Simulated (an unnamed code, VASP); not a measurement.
**BP in two plane-wave programs**

Aim: how closely do two programs agree when they are given the same cell, functional and k mesh?

Program: the unnamed code. Level of theory: plane waves, with VASP 6.6.1 beside it; elastic constants at LDA. Results are calculated unless marked as measured.

**1. Starting point**

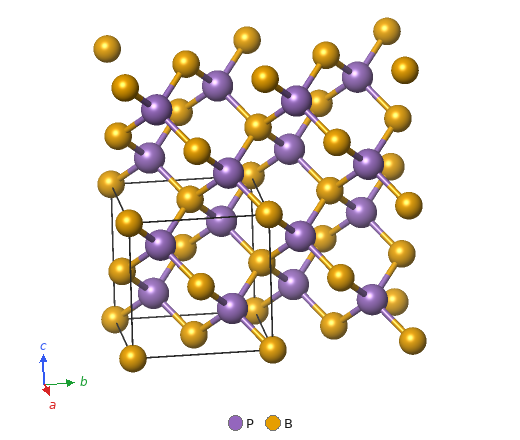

The cell as given, slightly off an axis (phosphorus purple, boron orange). 1×2×2 cells are drawn. This picture shows the conventional cell, with its axes. Bonds to atoms that aren't drawn are left out. Some periodic images of atoms are drawn too.

**2. The unnamed code: elastic constants, LDA**

The unnamed code runs on its default PAW (the set named soft_2) files.

Elastic constants are differences of stresses under small strains, so they test the stress and the mesh.

The input, input.yaml:

```yaml
crystal:
  lattice:
    - [0.0, 2.2448408687, 2.2448408687]
    - [2.2448408687, 0.0, 2.2448408687]
    - [2.2448408687, 2.2448408687, 0.0]
  atoms:
    - { symbol: P, position: [0.75, 0.75, 0.75] }
    - { symbol: B, position: [0.0, 0.0, 0.0] }
hamiltonian:
  xc: lda
  pseudopotentials: { kind: paw }
kpoints:
  mp_grid: { grid: [10, 10, 10] }
scf:
  occupations: { method: gaussian, width: 0.03 }
elastic:
  mode: relaxed_ion
  stencil: two_point
output:
  forces: true
  stress: true
```

Run with:

```console
$ dft run input.yaml --threads 4 --pin off --max-ram 9216MiB --backend cpu --events-out ev --progress --plain --runs-dir out
```

Numbers of over 12 decimals in the logs are rounded to 6 here.

Output:

```text
Engine: dft, aarch64-unknown-linux-gnu
Pseudopotentials: kind: paw
Pseudopotential: P, paw, valence charge 5, recommended cutoff 420 eV (normal), P.paw
Pseudopotential: B, paw, valence charge 3, recommended cutoff 420 eV (normal), B.paw
Functional definition: SPW92
  exchange = slater_x
  correlation = pw_c
Crystal: 2 atoms, lattice volume = 22.625 Å³
Basis set: ecut = 420 eV, 459 PW (Γ)
Bands: 8, of which v1, the nominal top of the filled ones, is band 4 counted from 1 (3 counted from 0)
Symmetry: 24 space group operations
Space group: F-43m (ITA 216), of the structure as read, at distance tolerance 2.8e-5 Å
k-points: 47 of 1000 (time reversal used)
Non-local potential: P, projectors of the file, l = 0: 2, l = 1: 2, l = 2: 2
Non-local potential: B, projectors of the file, l = 0: 2, l = 1: 2, l = 2: 1
PAW form: soft (Blöchl's): semilocal exchange-correlation on the pseudo side does not see the compensation charge
PAW frozen core: P, regenerated for the run's functional, and the local potential with it (the file was generated under x = pbe(κ = 0.804, μ = 0.219515), c = pbe(β = 0.066725))
PAW frozen core: B, regenerated for the run's functional, and the local potential with it (the file was generated under x = pbe(κ = 0.804, μ = 0.219515), c = pbe(β = 0.066725))
PAW one-centre angular grid: P, 110 points (default); XC on 64 Gauss nodes
PAW one-centre angular grid: B, 110 points (default); XC on 64 Gauss nodes
Initial density: superposition of atomic densities (neutral atoms: chi_scale 0, normalization atom), corrected by the library's trained network
Initial wavefunctions: pseudopotential atomic-orbital guess
Functional: x = slater, c = lda
SCF iter   1: F=—  HF=-876.638793 eV  |F-HF|=—  |Δ(HF+E_count)|=         —  Δρ=5.41e-3  dr2=5.15e-3  ethr=1.77e-3  ⟨swp⟩=6.1  Hψ=3510  notcnv=0
preconditioner: auto → none  [insulator: Δε(μ)=1.140 eV  Ē_g=12.940 eV  σ=0.030 eV  W_gap=1.00  n_scr=0 (ndim 8)  ℏωp=22.1 eV  f_vac=0.000  D(μ)=0.00/eV (n_scr^D=0)  ε∞_Penn≈3.9]
SCF iter   2: F=—  HF=-876.637897 eV  |F-HF|=—  |Δ(HF+E_count)|=   8.96e-4  Δρ=2.43e-3  dr2=8.36e-4  ethr=6.44e-5  ⟨swp⟩=2.5  Hψ=1030  notcnv=0
SCF iter   3: F=—  HF=-876.637706 eV  |F-HF|=—  |Δ(HF+E_count)|=   1.92e-4  Δρ=1.09e-3  dr2=1.25e-4  ethr=1.04e-5  ⟨swp⟩=2.1  Hψ=528  notcnv=0
SCF iter   4: F=—  HF=-876.637690 eV  |F-HF|=—  |Δ(HF+E_count)|=   1.53e-5  Δρ=4.00e-4  dr2=1.88e-5  ethr=1.56e-6  ⟨swp⟩=1.0  Hψ=376  notcnv=0
SCF iter   5: F=—  HF=-876.637687 eV  |F-HF|=—  |Δ(HF+E_count)|=   3.82e-6  Δρ=7.84e-5  dr2=1.00e-6  ethr=2.36e-7  ⟨swp⟩=1.0  Hψ=383  notcnv=0
SCF iter   6: F=—  HF=-876.637687 eV  |F-HF|=—  |Δ(HF+E_count)|=   4.43e-8  Δρ=1.09e-5  dr2=3.18e-8  ethr=1.25e-8  ⟨swp⟩=2.0  Hψ=555  notcnv=0
SCF iter   7: F=—  HF=-876.637687 eV  |F-HF|=—  |Δ(HF+E_count)|=   9.49e-9  Δρ=1.75e-6  dr2=6.76e-10  ethr=3.97e-10  ⟨swp⟩=2.3  Hψ=535  notcnv=0
SCF iter   8: F=—  HF=-876.637687 eV  |F-HF|=—  |Δ(HF+E_count)|=  1.72e-10  Δρ=1.88e-7  dr2=6.93e-12  ethr=8.45e-12  ⟨swp⟩=2.2  Hψ=548  notcnv=0
SCF iter   9: F=-876.637687 eV  HF=-876.637687 eV  |F-HF|=2.27e-13  |Δ(HF+E_count)|=  1.71e-12  Δρ=1.83e-8  dr2=7.52e-14  ethr=1.00e-12  ⟨swp⟩=4.2  Hψ=2120  notcnv=0
SCF 1 converged in 9 iterations: F = -876.637687 eV  dr2 = 7.52e-14
  greatest PAW one-centre occupation: 0.772 electrons in one spin orbital (limit 2), on the P atom at site 0 (counted from 0), in its partial waves of l = 0
Crystal: 2 atoms, lattice volume = 22.580 Å³
Symmetry: 8 space group operations
k-points: 102 of 1000 (time reversal used)
Initial density: handed on by an earlier stage of this run
Initial wavefunctions: those handed on with the density
iter 1 solved again at ethr=5.49e-7 eV; its pass at ethr=3.10e-3 eV (dr2=4.39e-5 eV) is discarded
SCF iter   1: F=—  HF=-876.637555 eV  |F-HF|=—  |Δ(HF+E_count)|=         —  Δρ=3.97e-4  dr2=4.40e-5  ethr=5.49e-7  ⟨swp⟩=2.1  Hψ=7700  notcnv=0
preconditioner: auto → none  [insulator: Δε(μ)=1.121 eV  Ē_g=12.959 eV  σ=0.030 eV  W_gap=1.00  n_scr=0 (ndim 8)  ℏωp=22.1 eV  f_vac=0.000  D(μ)=0.00/eV (n_scr^D=0)  ε∞_Penn≈3.9]
SCF iter   2: F=—  HF=-876.637540 eV  |F-HF|=—  |Δ(HF+E_count)|=   1.42e-5  Δρ=1.02e-4  dr2=2.23e-6  ethr=5.49e-7  ⟨swp⟩=2.4  Hψ=1215  notcnv=0
SCF iter   3: F=—  HF=-876.637539 eV  |F-HF|=—  |Δ(HF+E_count)|=   1.87e-6  Δρ=3.83e-5  dr2=2.40e-7  ethr=2.79e-8  ⟨swp⟩=2.0  Hψ=1226  notcnv=0
SCF iter   4: F=—  HF=-876.637539 eV  |F-HF|=—  |Δ(HF+E_count)|=   6.26e-8  Δρ=7.99e-6  dr2=5.95e-9  ethr=3.00e-9  ⟨swp⟩=2.0  Hψ=1225  notcnv=0
SCF iter   5: F=—  HF=-876.637539 eV  |F-HF|=—  |Δ(HF+E_count)|=  9.02e-10  Δρ=2.11e-7  dr2=4.50e-12  ethr=7.43e-11  ⟨swp⟩=1.0  Hψ=818  notcnv=0
SCF iter   6: F=—  HF=-876.637539 eV  |F-HF|=—  |Δ(HF+E_count)|=  5.46e-12  Δρ=4.59e-8  dr2=2.44e-13  ethr=1.00e-12  ⟨swp⟩=5.8  Hψ=2980  notcnv=0
SCF iter   7: F=-876.637539 eV  HF=-876.637539 eV  |F-HF|=2.27e-13  |Δ(HF+E_count)|=    0.00e0  Δρ=3.27e-9  dr2=2.07e-15  ethr=1.00e-12  ⟨swp⟩=4.0  Hψ=2448  notcnv=0
SCF 2 converged in 7 iterations: F = -876.637539 eV  dr2 = 2.07e-15
Crystal: 2 atoms, lattice volume = 22.670 Å³
iter 1 solved again at ethr=7.47e-12 eV; its pass at ethr=3.10e-3 eV (dr2=5.98e-10 eV) is discarded
[...]
SCF iter   3: F=—  HF=-876.637604 eV  |F-HF|=—  |Δ(HF+E_count)|=   5.78e-6  Δρ=2.85e-5  dr2=1.10e-7  ethr=1.63e-7  ⟨swp⟩=2.2  Hψ=2053  notcnv=0
SCF iter   4: F=—  HF=-876.637605 eV  |F-HF|=—  |Δ(HF+E_count)|=   6.13e-7  Δρ=2.90e-6  dr2=9.12e-10  ethr=1.37e-9  ⟨swp⟩=1.9  Hψ=1742  notcnv=0
SCF iter   5: F=—  HF=-876.637605 eV  |F-HF|=—  |Δ(HF+E_count)|=  3.75e-11  Δρ=9.95e-7  dr2=1.98e-10  ethr=1.14e-11  ⟨swp⟩=2.1  Hψ=2021  notcnv=0
SCF iter   6: F=—  HF=-876.637605 eV  |F-HF|=—  |Δ(HF+E_count)|=  5.64e-11  Δρ=2.22e-7  dr2=7.41e-12  ethr=2.47e-12  ⟨swp⟩=2.2  Hψ=1932  notcnv=0
SCF iter   7: F=-876.637605 eV  HF=-876.637605 eV  |F-HF|=0.00e0  |Δ(HF+E_count)|=  1.48e-12  Δρ=2.66e-8  dr2=7.49e-14  ethr=1.00e-12  ⟨swp⟩=3.2  Hψ=5606  notcnv=0
SCF 4 converged in 7 iterations: F = -876.637605 eV  dr2 = 7.49e-14
relax step   1: F+E_penalty+E_count = -876.63760508 eV  Δ(F+E_penalty+E_count) = +0.000e0 eV  max|allowed force component| = 1.638e-2 eV/Å  Δτ_max = 0.0000 Å  (7 SCF iters, accepted)
[...]
relax step   2: F+E_penalty+E_count = -876.63761004 eV  Δ(F+E_penalty+E_count) = -4.960e-6 eV  max|allowed force component| = 8.442e-3 eV/Å  Δτ_max = 0.0002 Å  (6 SCF iters, accepted)
[...]
relax step   3: F+E_penalty+E_count = -876.63761183 eV  Δ(F+E_penalty+E_count) = -1.793e-6 eV  max|allowed force component| = 8.397e-8 eV/Å  Δτ_max = 0.0002 Å  (6 SCF iters, accepted)
[...]
relax step   1: F+E_penalty+E_count = -876.63760508 eV  Δ(F+E_penalty+E_count) = +0.000e0 eV  max|allowed force component| = 1.638e-2 eV/Å  Δτ_max = 0.0000 Å  (7 SCF iters, accepted)
[...]
relax step   2: F+E_penalty+E_count = -876.63761183 eV  Δ(F+E_penalty+E_count) = -6.753e-6 eV  max|allowed force component| = 1.078e-7 eV/Å  Δτ_max = 0.0004 Å  (6 SCF iters, accepted)
iter 1 solved again at ethr=1.00e-12 eV; its pass at ethr=3.10e-3 eV (dr2=4.84e-14 eV) is discarded
SCF iter   1: F=—  HF=-876.637612 eV  |F-HF|=—  |Δ(HF+E_count)|=         —  Δρ=1.64e-8  dr2=3.42e-14  ethr=1.00e-12  ⟨swp⟩=2.5  Hψ=13320  notcnv=0
SCF iter   2: F=-876.637612 eV  HF=-876.637612 eV  |F-HF|=3.41e-13  |Δ(HF+E_count)|=  1.14e-13  Δρ=7.15e-9  dr2=3.70e-15  ethr=1.00e-12  ⟨swp⟩=4.1  Hψ=4022  notcnv=0
SCF 10 converged in 2 iterations: F = -876.637612 eV  dr2 = 3.70e-15
SCF converged after 9 iterations
Free energy (F): -876.637687 eV
Harris-Foulkes:  -876.637687 eV  (|F-HF|=2.27e-13)
Internal energy: -876.637687 eV  (E = F + TS)
E sigma→0 (E₀):  -876.637687 eV
Fermi energy:    10.070877 eV
--- Per-component energies (eV) ---
  E_band       = 23.278626
  E_kinetic    = 123.664501
  E_local      = -67.861658  (includes V_loc(G=0)·N_el)
  E_nonlocal   = 47.121078
  E_hartree    = 16.575687
  E_xc         = -94.966095
  E_vxc        = -101.268006  (∫ρ·V_xc dr)
  E_paw        = -612.770388  (= ΣΔE_a)
  E_vpaw       = -11.528662  (= ΣTr[D̂ρ^β])
  E_aug_tail   = -0.000000  (compensation charges beyond the density's cutoff)
  E_ewald      = -288.563997
  E_core_change = 0.163186  (= ΣΔE_core)
  E_smearing   = -0.000000  (= −TS)
  E_closure    = 0.000000  (closes the sum)
  Σ components = -876.637687   (vs F -876.637687, Δ=0.00e0)
--- Forces (eV/Å), atoms counted from 1 ---
  atom   1  P      0.00000000    -0.00000000     0.00000000
  atom   2  B     -0.00000000     0.00000000    -0.00000000
  max |Σ_I F_I| component: 4.07e-16 eV/Å
--- Stress (GPa, compression-positive) ---
        0.093098       0.000000      -0.000000
       -0.000000       0.093098       0.000000
       -0.000000       0.000000       0.093098
  P = ⅓ Tr σ = 0.0931 GPa (0.931 kbar)
--- Band table (eV; the first three rows and the last of 47) ---
  k-point 0: bands = ["-6.1850", "9.4961", "9.4961", "9.4961", "12.9239", "12.9239", "12.9239", "17.3404"]
  k-point 1: bands = ["-6.0004", "8.1828", "9.1951", "9.1951", "13.3398", "13.3398", "13.3776", "17.8165"]
  k-point 2: bands = ["-5.4531", "5.8045", "8.6259", "8.6259", "13.6294", "14.0634", "14.0634", "18.8345"]
  k-point 46: bands = ["-0.9163", "1.3507", "3.7820", "3.9400", "14.0355", "14.8903", "17.8708", "18.2656"]
--- Elastic constants: 2 strain directions × 2 members + reference (group order 24) ---
  dense FFT box of the reference and of every strained cell: 24×24×24
  strains applied: 11, 23; error gains: componentwise 1.00 (the most a stress slope's error grows in a printed constant), spectral 1.73 (1 for all six strains in a standard setting)
  C = ∂σ_k/∂η_j (tension-positive GPa; Voigt order 11 22 33 23 13 12):
       358.723     84.630     84.630     -0.000      0.000      0.000
        84.630    358.723     84.630     -0.000      0.000      0.000
        84.630     84.630    358.723     -0.000      0.000      0.000
        -0.000      0.000     -0.000    194.390     -0.000     -0.000
        -0.000     -0.000     -0.000      0.000    194.390     -0.000
        -0.000      0.000     -0.000      0.000     -0.000    194.390
  reference stress σ⁰ (GPa):     -0.093     -0.093     -0.093     -0.000      0.000      0.000
  C* (energy form; C + prestress term) asymmetry max|C*_kj − C*_jk| = 1.421e-14 GPa — a small one proves nothing (zero by symmetry where the batch's group is 432, −43m or m−3m); a large one is finite-difference/SCF noise where every solve meets its electron count
  moduli (Voigt/Reuss/Hill, GPa): K = 175.99/175.99/175.99   G = 171.45/166.52/168.99   E = 384.04   ν = 0.136
  mechanically stable: yes (min eigenvalue of sym C = 194.39 GPa)
  strain η (Voigt 11):  stress-route row diagonal C_11 = 358.72 GPa, energy-path curvature d²(F+E_count+ΔE)/dδ²/Ω₀ = 358.83 GPa
         δ    σ_11 (GPa)             F (eV)   n_scf  n_hpsi   n_pw
    -2.000e-3      -0.8119        -876.6375386       7   18248    459   relax 0 steps, max|allowed force component| 8.67e-17 eV/Å
     2.000e-3       0.6230        -876.6375950       5   14907    459   relax 0 steps, max|allowed force component| 8.67e-17 eV/Å
  strain η (Voigt 23):  stress-route row diagonal C_44 = 194.39 GPa, energy-path curvature d²(F+E_count+ΔE)/dδ²/Ω₀ = 194.50 GPa
         δ    σ_23 (GPa)             F (eV)   n_scf  n_hpsi   n_pw
    -2.000e-3      -0.3888        -876.6376118       2   18341    459   relax 3 steps, max|allowed force component| 8.40e-8 eV/Å
     2.000e-3       0.3888        -876.6376118       2   18398    459   relax 2 steps, max|allowed force component| 1.08e-7 eV/Å
```

Wall time 7.5 s (4 threads of Arm Neoverse V1, shared host); peak memory 0.35 GiB; 27 s of CPU time.

(Part 1 of 2 ends here.)

[Lines on the potential files, build, host, timing and source positions are cut from VASP's logs without a mark.]

[Logs are printed without paths, hosts, clocks, repeated set-up lines and the standing remarks that a program may print on its own settings, such as how far it seeks lower states.]

[Hosts, paths, dates, database ids (printed as entryN), source tags and the programs' standing remarks are cut or masked in the printed files.]
